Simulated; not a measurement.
**Ag3SI (Pm-3m): a soft mode frozen in**

Aim: this structure of Ag3SI (Pm-3m) is to be tested for unstable modes, and one is followed downhill.

Main program and level: unnamed code; DFT PBEsol, scalar-relativistic, plane waves, PAW; PAW set soft_1.

**1. Set-up**

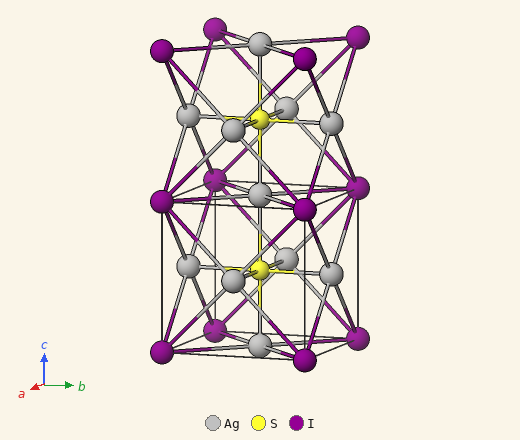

The starting structure, seen slightly off an axis (silver light grey, sulfur yellow, iodine purple). 1×1×2 cells are drawn. Some periodic images of atoms are drawn too.

Coordinates:

```cif
data_structure
_symmetry_space_group_name_H-M 'Pm-3m'
_symmetry_Int_Tables_number 221
_cell_length_a 4.8694
_cell_length_b 4.8694
_cell_length_c 4.8694
_cell_angle_alpha 90.000
_cell_angle_beta 90.000
_cell_angle_gamma 90.000
_cell_volume 115.46
loop_
_atom_site_label
_atom_site_type_symbol
_atom_site_symmetry_multiplicity
_atom_site_Wyckoff_symbol
_atom_site_fract_x
_atom_site_fract_y
_atom_site_fract_z
_atom_site_occupancy
Ag1 Ag 3 c 0.50000 0.50000 0.00000 1
S1 S 1 b 0.50000 0.50000 0.50000 1
I1 I 1 a 0.00000 0.00000 0.00000 1
```

**2. Phonons on a q mesh**

The cell comes from relaxations at this level that are not shown. Stability and thermal properties need the whole zone. Linear response on a 2×2×2 q mesh gives force constants as far as a supercell of that size would, and the tensors from the zone-centre run are typed in so that the long-range dipole term is interpolated apart.

Contents of input.yaml:

```yaml
crystal:
  lattice:
    - [4.8693896485, 0.0, 0.0]
    - [0.0, 4.8693896485, 0.0]
    - [0.0, 0.0, 4.8693896485]
  atoms:
    - { symbol: Ag, position: [0.5, 0.5, 0.0] }
    - { symbol: Ag, position: [0.0, 0.5, 0.5] }
    - { symbol: Ag, position: [0.5, 0.0, 0.5] }
    - { symbol: S, position: [0.5, 0.5, 0.5] }
    - { symbol: I, position: [0.0, 0.0, 0.0] }
kpoints:
  mp_grid: { grid: [8, 8, 8] }
hamiltonian:
  xc: pbesol
  pseudopotentials: { kind: paw, paw: { folder: soft_1 }, xc_functional: pbe }
scf:
  occupations: { method: fixed }
output:
  eigenvalues: true
phonons:
  method: dfpt
  qmesh: [2, 2, 2]
  temperatures: { t_max: 1000, t_step: 50 }
  qpath:
    path:
      - [[0.0, 0.0, 0.0], [0.0, 0.5, 0.0], [0.5, 0.5, 0.0], [0.0, 0.0, 0.0], [0.5, 0.5, 0.5], [0.0, 0.5, 0.0]]
      - [[0.5, 0.5, 0.5], [0.5, 0.5, 0.0]]
    npoints: 10
  non_analytic_term:
    high_frequency_dielectric_tensor: [[8.9292, 0.0, 0.0], [0.0, 8.9292, 0.0], [0.0, 0.0, 8.9292]]
    born_effective_charges:
      - { species: Ag, tensor: [[1.3068, 0.0, 0.0], [0.0, 1.3068, 0.0], [0.0, 0.0, 1.2488]] }
      - { species: Ag, tensor: [[1.2488, 0.0, 0.0], [0.0, 1.3068, 0.0], [0.0, 0.0, 1.3068]] }
      - { species: Ag, tensor: [[1.3068, 0.0, 0.0], [0.0, 1.2488, 0.0], [0.0, 0.0, 1.3068]] }
      - { species: S, tensor: [[-1.521, 0.0, 0.0], [0.0, -1.521, 0.0], [0.0, 0.0, -1.521]] }
      - { species: I, tensor: [[-2.3413, 0.0, 0.0], [0.0, -2.3413, 0.0], [0.0, 0.0, -2.3413]] }
    source: "zone-centre run at this cell"
```

Started as:

```bash
$ dft run input.yaml --threads 4 --pin off --max-ram 10240MiB --backend cpu --events-out ev --progress --plain --runs-dir out
```

Numbers of over 12 decimals in the logs are rounded to 6 here.

Output:

```text
Engine: dft, aarch64-unknown-linux-gnu
Pseudopotentials: kind: paw
Pseudopotential: Ag, paw, valence charge 19, recommended cutoff 420 eV (normal), soft_1/Ag.paw
Pseudopotential: S, paw, valence charge 6, recommended cutoff 420 eV (normal), soft_1/S.paw
Pseudopotential: I, paw, valence charge 17, recommended cutoff 420 eV (normal), soft_1/I.paw
Functional definition: PBEsol
  exchange = pbesol_x
  correlation = pbesol_c
Crystal: 5 atoms, lattice volume = 115.458 Å³
Basis set: ecut = 420 eV, 2301 PW (Γ), exchange–correlation on 72×72×72 points (8 copies of the dense FFT grid, shifted against one another)
Bands: 48, of which v1, the nominal top of the filled ones, is band 40 counted from 1 (39 counted from 0)
Symmetry: 48 space group operations
k-points: 35 of 512
Non-local potential: Ag, projectors of the file, l = 0: 3, l = 1: 2, l = 2: 2, l = 3: 1
Non-local potential: S, projectors of the file, l = 0: 2, l = 1: 2, l = 2: 1
Non-local potential: I, projectors of the file, l = 0: 2, l = 1: 2, l = 2: 2, l = 3: 1
PAW form: soft (Blöchl's): semilocal exchange-correlation on the pseudo side does not see the compensation charge
PAW frozen core: Ag, regenerated for the run's functional, and the local potential with it (the file was generated under x = pbe(κ = 0.804, μ = 0.219515), c = pbe(β = 0.066725))
PAW frozen core: S, regenerated for the run's functional, and the local potential with it (the file was generated under x = pbe(κ = 0.804, μ = 0.219515), c = pbe(β = 0.066725))
PAW frozen core: I, regenerated for the run's functional, and the local potential with it (the file was generated under x = pbe(κ = 0.804, μ = 0.219515), c = pbe(β = 0.066725))
PAW one-centre angular grid: Ag, 590 points (default); XC on 64 Gauss nodes
PAW one-centre angular grid: S, 110 points (default); XC on 64 Gauss nodes
PAW one-centre angular grid: I, 590 points (default); XC on 64 Gauss nodes
Initial density: superposition of atomic densities (chi_scale 0.1, normalization cell, long waves kept (reshape's long-wave potential 0.01 eV rms))
Initial wavefunctions: pseudopotential atomic-orbital guess
Functional: x = pbesol(κ = 0.804, μ = 0.123457), c = pbesol(β = 0.046)
SCF iter   1: F=—  HF=-30885.376150 eV  |F-HF|=—  |Δ(HF+E_count)|=         —  Δρ=3.76e-2  dr2=4.37e0  ethr=3.10e-3  ⟨swp⟩=5.0  Hψ=5621  notcnv=0  defer=184
preconditioner: auto → Resta (q_TF=auto, 2.566 Å⁻¹)  ε∞=7.3  [insulator: Δε(μ)=0.107 eV  Ē_g=9.351 eV  n_scr=26 (ndim 8)  ℏωp=23.4 eV  f_vac=0.010  ε∞_Penn≈7.3]
SCF iter   2: F=—  HF=-30884.324578 eV  |F-HF|=—  |Δ(HF+E_count)|=    1.05e0  Δρ=1.55e-2  dr2=7.14e-1  ethr=3.10e-3  ⟨swp⟩=2.6  Hψ=2881  notcnv=0  defer=194
SCF iter   3: F=—  HF=-30884.134904 eV  |F-HF|=—  |Δ(HF+E_count)|=   1.90e-1  Δρ=4.75e-3  dr2=3.17e-2  ethr=8.92e-4  ⟨swp⟩=2.7  Hψ=2802  notcnv=0  defer=203
SCF iter   4: F=—  HF=-30884.136289 eV  |F-HF|=—  |Δ(HF+E_count)|=   1.39e-3  Δρ=1.94e-3  dr2=4.19e-3  ethr=3.96e-5  ⟨swp⟩=2.9  Hψ=2550  notcnv=0  defer=205
SCF iter   5: F=—  HF=-30884.137448 eV  |F-HF|=—  |Δ(HF+E_count)|=   1.16e-3  Δρ=6.80e-4  dr2=6.67e-4  ethr=5.24e-6  ⟨swp⟩=2.1  Hψ=2523  notcnv=0  defer=205
SCF iter   6: F=—  HF=-30884.137297 eV  |F-HF|=—  |Δ(HF+E_count)|=   1.51e-4  Δρ=1.71e-4  dr2=6.55e-5  ethr=8.33e-7  ⟨swp⟩=2.0  Hψ=2579  notcnv=0  defer=205
SCF iter   7: F=—  HF=-30884.137296 eV  |F-HF|=—  |Δ(HF+E_count)|=   7.90e-7  Δρ=4.79e-5  dr2=5.81e-6  ethr=8.19e-8  ⟨swp⟩=2.8  Hψ=3045  notcnv=0  defer=199
SCF iter   8: F=—  HF=-30884.137297 eV  |F-HF|=—  |Δ(HF+E_count)|=   1.56e-6  Δρ=1.39e-5  dr2=2.66e-7  ethr=7.26e-9  ⟨swp⟩=2.0  Hψ=2625  notcnv=0  defer=188
SCF iter   9: F=—  HF=-30884.137298 eV  |F-HF|=—  |Δ(HF+E_count)|=   1.60e-7  Δρ=2.32e-6  dr2=7.78e-9  ethr=3.33e-10  ⟨swp⟩=2.0  Hψ=2241  notcnv=0  defer=188
SCF iter  10: F=—  HF=-30884.137298 eV  |F-HF|=—  |Δ(HF+E_count)|=   2.48e-9  Δρ=8.22e-7  dr2=1.06e-9  ethr=9.73e-12  ⟨swp⟩=2.0  Hψ=2575  notcnv=0  defer=189
SCF iter  11: F=—  HF=-30884.137298 eV  |F-HF|=—  |Δ(HF+E_count)|=  2.18e-11  Δρ=2.74e-7  dr2=8.31e-11  ethr=1.32e-12  ⟨swp⟩=2.0  Hψ=2277  notcnv=0  defer=189
SCF iter  12: F=-30884.137298 eV  HF=-30884.137298 eV  |F-HF|=7.28e-12  |Δ(HF+E_count)|=  3.64e-12  Δρ=4.04e-8  dr2=1.84e-12  ethr=1.00e-12  ⟨swp⟩=16.9  Hψ=11303  notcnv=0
SCF 1 converged in 12 iterations: F = -30884.137298 eV  dr2 = 1.84e-12
  greatest PAW one-centre occupation: 1.001 electrons in one spin orbital (limit 2), on the Ag atom at site 2 (counted from 0), in its partial waves of l = 0
NSCF: frozen V_eff on 35 k-points
NSCF: frozen V_eff on 125 k-points
DFPT response loops at q = (0, 0, 0) (fractional): preconditioner auto → Resta (q_TF=auto, 2.566 Å⁻¹)  ε∞=9.2 (no band partly filled); β = 1.00, the filter's whole step (`scf.mixing.beta` (0.50) is not read by the response loops at its default; to damp them type it under 1.00, their step now; it binds the ground state too); Broyden in place of MSR1
NSCF: frozen V_eff on 250 k-points
DFPT response loops at q = (0, 0, -0.5) (fractional): mixed as the last ones told, above
NSCF: frozen V_eff on 250 k-points
DFPT response loops at q = (0, -0.5, -0.5) (fractional): mixed as the last ones told, above
NSCF: frozen V_eff on 250 k-points
DFPT response loops at q = (-0.5, -0.5, -0.5) (fractional): mixed as the last ones told, above
SCF converged after 12 iterations
Free energy (F): -30884.137298 eV
Harris-Foulkes:  -30884.137298 eV  (|F-HF|=7.28e-12)
Internal energy: -30884.137298 eV  (E = F + TS)
E sigma→0 (E₀):  -30884.137298 eV
Fermi energy:    10.400882 eV
--- Per-component energies (eV) ---
  E_band       = -1333.087352
  E_kinetic    = 1671.030173
  E_local      = -10183.410399  (includes V_loc(G=0)·N_el)
  E_nonlocal   = 259.500591
  E_hartree    = 4777.845752
  E_xc         = -666.207787
  E_vxc        = -791.819190  (∫ρ·V_xc dr)
  E_paw        = -16963.776619  (= ΣΔE_a)
  E_vpaw       = -1844.078664  (= ΣTr[D̂ρ^β])
  E_aug_tail   = -0.001322  (compensation charges beyond the density's cutoff)
  E_ewald      = -9780.559992
  E_core_change = 1.442306  (= ΣΔE_core)
  E_smearing   = -0.000000  (= −TS)
  E_closure    = -0.000000  (closes the sum)
  Σ components = -30884.137298   (vs F -30884.137298, Δ=0.00e0)
--- Band table (eV; the first three rows and the last of 35) ---
  k-point 0: bands = [... 36 lower, 7.5193, 8.6674, 8.6674, 8.6674, 11.1133, 12.3462, 12.3462, 17.9404, ... 4 higher]
  k-point 1: bands = [... 36 lower, 7.5702, 8.6582, 8.7517, 8.7517, 11.5304, 12.4003, 12.6309, 17.0495, ... 4 higher]
  k-point 2: bands = [... 36 lower, 7.8501, 8.6565, 8.9324, 8.9324, 12.4403, 12.5590, 13.4395, 15.8980, ... 4 higher]
  k-point 34: bands = [... 36 lower, 7.4473, 9.3135, 9.3135, 9.3135, 15.2980, 15.2980, 15.2980, 15.7349, ... 4 higher]
--- Phonons (Γ-DFPT): 4 representative perturbations + reference (Σ response iterations 13) ---
  ASR residual: 5.128e-5 → 0.000e0 eV/Å²; symmetrization residual: 6.249e-6 eV/Å²
  ASR residual per site (eV/Å²): 5.13e-5 5.13e-5 5.13e-5 1.31e-5 4.02e-5
  Γ frequencies (cm⁻¹): -73.09 -73.09 -73.09 -50.70 -50.70 -50.70 0.00 0.00 0.00 29.38 29.38 29.38 306.47 306.47 306.47
--- Phonons (arbitrary-q DFPT): 4 irreducible q on the 2×2×2 mesh ---
  q = [0.0000, 0.0000, 0.0000] (star 1, of the zone-centre solve; hermiticity 1.38e-6, symmetrization 7.09e-12): -73.09 -73.09 -73.09 -50.70 -50.70 -50.70 -0.00 -0.00 0.00 29.38 29.38 29.38 306.47 306.47 306.47
  q = [0.0000, 0.0000, -0.5000] (star 3, 9 solved perturbations in 975 linear systems a pass and spin channel, the states on 125 of 512 k-point pairs; hermiticity 1.82e-6, symmetrization 8.03e-12): -63.62 -63.62 -48.28 -40.71 -40.71 -24.91 -24.91 -17.55 41.47 41.47 62.95 152.97 267.92 308.45 308.45
  q = [0.0000, -0.5000, -0.5000] (star 3, 9 solved perturbations in 975 linear systems a pass and spin channel, the states on 125 of 512 k-point pairs; hermiticity 1.66e-6, symmetrization 1.59e-12): -51.39 -48.20 -48.20 -39.69 -39.69 -39.65 9.77 13.60 13.60 33.14 148.09 155.91 252.67 252.67 305.57
  q = [-0.5000, -0.5000, -0.5000] (star 1, 4 solved perturbations in 350 linear systems a pass and spin channel, the states on 125 of 512 k-point pairs; hermiticity 1.91e-6, symmetrization 1.60e-11): -38.51 -38.51 -38.51 -36.86 -36.86 -36.86 50.18 50.18 50.18 148.03 148.03 158.89 258.85 258.85 258.85
  sum rule: each row above includes the acoustic sum rule's correction from the zone centre's row sums; it moved no ω² by more than (0.36 cm⁻¹)²
  mesh force constants: q→R imaginary residual 7.62e-18; ASR residual 5.128e-5 → 0.000e0 eV/Å²; symmetrization residual 1.421e-14 eV/Å²
  interpolated dispersion: 63 rows × 15 modes
  density of states and harmonic sums: on the 14×14×14 q-mesh, interpolated from the force constants of a 2×2×2 supercell (with the dipole–dipole term of supplied tensors)
  largest difference from the sums on the solved wave vectors: F 1.06e-1 eV, S 1.67e-4 and C_V 6.22e-5 eV/K
  zero-point energy: 0.075705 eV/cell   skipped modes (ω ≤ 0): 779, of them read as no rigid motion or as one in doubt: 776 (6.422e0 modes/cell left out, lowest -73.09 cm⁻¹)   left out of the sums: 4.28e-1 of the cell's modes: C_V's classical limit lies that fraction below 3 k_B per atom; for a crystal, a wire or a layer, F and S can be off by more, and a phonons.interpolated_qmesh denser along its periods is the remedy for the sampling
```

Elapsed: 6.4 min, on 4 threads of Arm Neoverse V2, shared host; peak memory 1.8 GiB.

The column dr2 measures how far the density is from self-consistency, as an energy; F and HF (Harris–Foulkes) agree once it is small.

This step gave:

```
gap on the k-mesh                                       : 0.7124 eV
volume per atom                                         : 23.09 Å³
sum-rule residual before enforcement                    : 5.13e-5 eV/Å²
lowest frequency on the path                            : -73.09 cm⁻¹
point group                                             : m-3m
highest frequency on the path or at a solved wavevector : 312.4 cm⁻¹
highest optical mode at the zone centre (no LO-TO term) : 306.5 cm⁻¹
lowest optical zone-centre mode                         : -73.09 cm⁻¹
lowest mode on the q mesh (acoustic modes at Γ apart)   : -73.09 cm⁻¹
```

Frequencies (cm⁻¹) solved at each irreducible wavevector; negative means imaginary. Frequencies by wavevector, by row:

| q in reciprocal lattice units | star | mode 1 | mode 2 | mode 3 | mode 4 | mode 13 | mode 14 | mode 15 |
| --- | --- | --- | --- | --- | --- | --- | --- | --- |
| 0 0 0 | 1 | -73.1 | -73.1 | -73.1 | -50.7 | 306.5 | 306.5 | 306.5 |
| 0 0 -0.5 | 3 | -63.6 | -63.6 | -48.3 | -40.7 | 267.9 | 308.4 | 308.4 |
| 0 -0.5 -0.5 | 3 | -51.4 | -48.2 | -48.2 | -39.7 | 252.7 | 252.7 | 305.6 |
| -0.5 -0.5 -0.5 | 1 | -38.5 | -38.5 | -38.5 | -36.9 | 258.9 | 258.9 | 258.9 |

Interpolated from a 2×2×2 q mesh, with the LO-TO term (at Γ the limit along the path; where Γ stands inside the path, tables give the limit on arrival). The phonon branches at the labelled points (cm⁻¹):

| point | branch 1 | branch 2 | branch 3 | branch 4 | branch 12 | branch 13 | branch 14 | branch 15 |
| --- | --- | --- | --- | --- | --- | --- | --- | --- |
| Γ | -73 | -73 | -66 | -51 | 63 | 306 | 306 | 312 |
| X | -64 | -64 | -48 | -41 | 153 | 268 | 308 | 308 |
| M | -51 | -48 | -48 | -40 | 156 | 253 | 253 | 306 |
| Γ | -73 | -73 | -66 | -51 | 63 | 306 | 306 | 312 |
| R | -38 | -38 | -38 | -37 | 159 | 259 | 259 | 259 |
| X | -64 | -64 | -48 | -41 | 153 | 268 | 308 | 308 |
| jump to R | -38 | -38 | -38 | -37 | 159 | 259 | 259 | 259 |
| M | -51 | -48 | -48 | -40 | 156 | 253 | 253 | 306 |

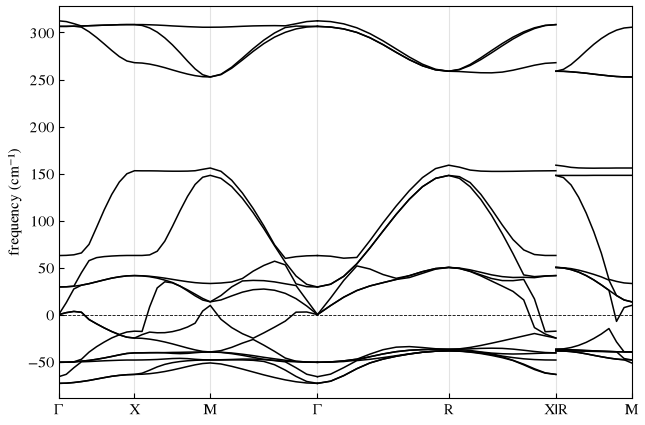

Phonon branches along the path.

Symmetry leaves 4 wavevectors to solve. The lowest mode among them, the acoustic zeros apart, lies at Γ and is imaginary, 73.1i cm⁻¹, so the energy falls along it.

**3. The mode frozen in, largest atomic shift 0 Å**

The mode followed lies at Γ with frequency 73.1i cm⁻¹ and is 3-fold degenerate, the softest among the wavevectors solved. At small amplitude the distorted cell has space group no. 38 by a symmetry search on the positions. The undistorted cell that holds it gives the zero of energy on the same k mesh.

input.yaml, the sections that differ from step 2:

```yaml
scf:
  occupations: { method: gaussian, width: 0.02 }
output:
  forces: true
  stress: true
  eigenvalues: true
# crystal, kpoints, hamiltonian: as in step 2
# phonons: removed
```

Output:

```text
[...]
Crystal: 5 atoms, lattice volume = 115.458 Å³
Basis set: ecut = 420 eV, 2301 PW (Γ), exchange–correlation on 72×72×72 points (8 copies of the dense FFT grid, shifted against one another)
Bands: 48, of which v1, the nominal top of the filled ones, is band 40 counted from 1 (39 counted from 0)
Symmetry: 48 space group operations
[...]
k-points: 35 of 512
[...]
k-point 0: bands = [... 36 lower, 7.5193, 8.6673, 8.6673, 8.6673, 11.1133, 12.3462, 12.3462, 17.9404, ... 3 higher]
  k-point 1: bands = [... 36 lower, 7.5702, 8.6582, 8.7517, 8.7517, 11.5304, 12.4003, 12.6309, 17.0495, ... 3 higher]
  k-point 2: bands = [... 36 lower, 7.8501, 8.6565, 8.9324, 8.9324, 12.4403, 12.5590, 13.4395, 15.8980, ... 3 higher]
  k-point 34: bands = [... 36 lower, 7.4473, 9.3135, 9.3135, 9.3135, 15.2980, 15.2980, 15.2980, 15.7349, ... 3 higher]
[key lines of the parts left out:]
SCF converged after 9 iterations
Free energy (F): -30884.137298 eV
Fermi energy:    10.757582 eV
P = ⅓ Tr σ = 0.0038 GPa (0.038 kbar)
```

Run time: 3.4 s. Hardware: 4 threads; peak memory 0.5 GiB; 12 s of CPU time.

This step gave:

- pressure: 0.003819 GPa
- energy from the undistorted cell: 0 meV/atom

At this level the gap is 0.71 eV on the k-mesh of the self-consistent run, which can miss the band edges.

**4. The mode frozen in, largest atomic shift 0.45 Å**

The atoms are moved along the unstable eigenvector, the largest shift by 0.45 Å, with the cell fixed.

input.yaml, the sections that differ from step 3:

```yaml
crystal:
  lattice:
    - [4.8693896485, 0.0, 0.0]
    - [0.0, 4.8693896485, 0.0]
    - [0.0, 0.0, 4.8693896485]
  atoms:
    - { symbol: Ag, position: [0.5, 0.458346719, 0.0533874953] }
    - { symbol: Ag, position: [0.0, 0.458346719, 0.458346719] }
    - { symbol: Ag, position: [0.5, 0.0533874953, 0.458346719] }
    - { symbol: S, position: [0.5, 0.5653465988, 0.5653465988] }
    - { symbol: I, position: [0.0, 0.0089224903, 0.0089224903] }
# kpoints, hamiltonian, scf, output: as in step 3
```

Output:

```text
[...]
Crystal: 5 atoms, lattice volume = 115.458 Å³
Basis set: ecut = 420 eV, 2301 PW (Γ), exchange–correlation on 72×72×72 points (8 copies of the dense FFT grid, shifted against one another)
Bands: 48, of which v1, the nominal top of the filled ones, is band 40 counted from 1 (39 counted from 0)
Symmetry: 4 space group operations
[...]
k-points: 105 of 512 (time reversal used)
[...]
k-point 0: bands = [... 36 lower, 7.9052, 9.1884, 9.2253, 9.2963, 10.7307, 12.2808, 12.4881, 17.2083, ... 2 higher]
  k-point 1: bands = [... 36 lower, 8.0186, 9.0617, 9.2667, 9.3225, 11.1553, 12.4919, 12.6798, 16.6950, ... 2 higher]
  k-point 2: bands = [... 36 lower, 8.2068, 8.9548, 9.2938, 9.3625, 12.0022, 12.7359, 13.4667, 15.7675, ... 2 higher]
  k-point 104: bands = [... 36 lower, 7.5817, 8.5936, 8.8554, 8.9454, 13.9744, 14.1077, 15.5041, 15.5777, ... 2 higher]
[key lines of the parts left out:]
SCF converged after 10 iterations
Free energy (F): -30884.339977 eV
Fermi energy:    10.514338 eV
P = ⅓ Tr σ = -1.6255 GPa (-16.255 kbar)
```

Run time: 15 s. Hardware: 4 threads; peak memory 0.66 GiB.

This step gave:

```yaml
pressure: -1.626 GPa
gap_on_the_k_mesh: 0.4334 eV
energy_from_the_undistorted_cell: -40.54 meV/atom
```

The energy, extrapolated to zero smearing, is -40.54 meV/atom against the undistorted cell.

The run ends at a pressure of -1.63 GPa, with forces up to 0.19 eV/Å.

**5. Energy along the mode, all amplitudes (two of the runs are shown above)**

An imaginary frequency means negative curvature, so the energy should fall and then rise again as anharmonic terms take over.

This step gave:

```yaml
depth_at_the_lowest_point_sampled: 40.54 meV/atom
largest_atomic_shift_at_that_point: 0.45 Å
```

The energy from the parent by largest atomic shift:

| largest atomic shift (Å) | energy from the parent (meV/atom) |
| --- | --- |
| 0.000 | 0 |
| 0.040 | -0.607 |
| 0.080 | -2.40 |
| 0.140 | -7.07 |
| 0.220 | -16.1 |
| 0.320 | -29.0 |
| 0.450 | -40.5 |
| 0.600 | -26.1 |

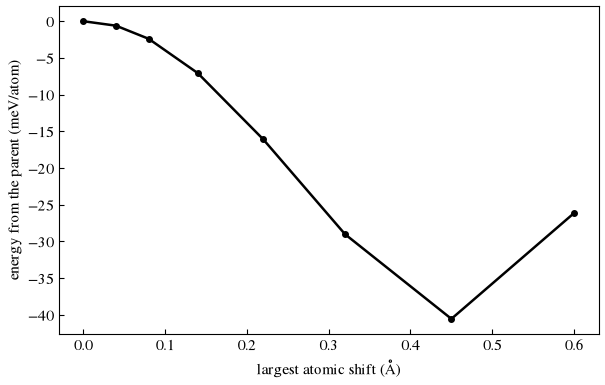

Energy from the parent, plotted against largest atomic shift.

Displacement at unit largest shift by atom:

| atom | x (Å) | y (Å) | z (Å) | size |
| --- | --- | --- | --- | --- |
| Ag1 | 0.000 | -0.451 | 0.578 | 0.733 |
| Ag2 | 0.000 | -0.451 | -0.451 | 0.638 |
| Ag3 | 0.000 | 0.578 | -0.451 | 0.733 |
| S4 | 0.000 | 0.707 | 0.707 | 1.000 |
| I5 | 0.000 | 0.097 | 0.097 | 0.137 |

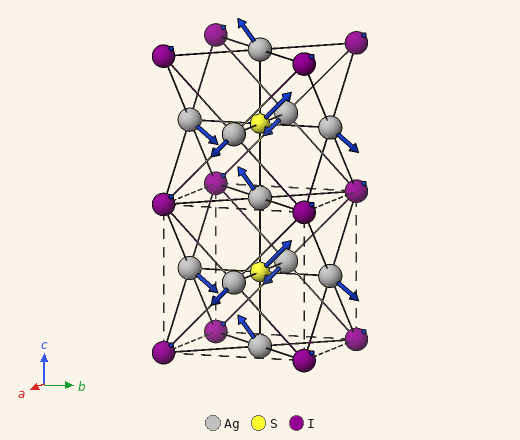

Displacement at unit largest shift as arrows, the longest 1.000 Å. 1×1×2 cells are drawn. Some periodic images of atoms are drawn too.

The lowest of the steps tried is at 0.45 Å, 40.5 meV/atom below the parent; the bottom of the well need not coincide with a step.

[end of part 1 of 2]

[Logs are printed without paths, hosts, clocks, repeated set-up lines and the standing remarks that a program may print on its own settings, such as how far it seeks lower states.]

[Hosts, paths, dates, database ids (printed as entryN), source tags and the programs' standing remarks are cut or masked in the printed files.]
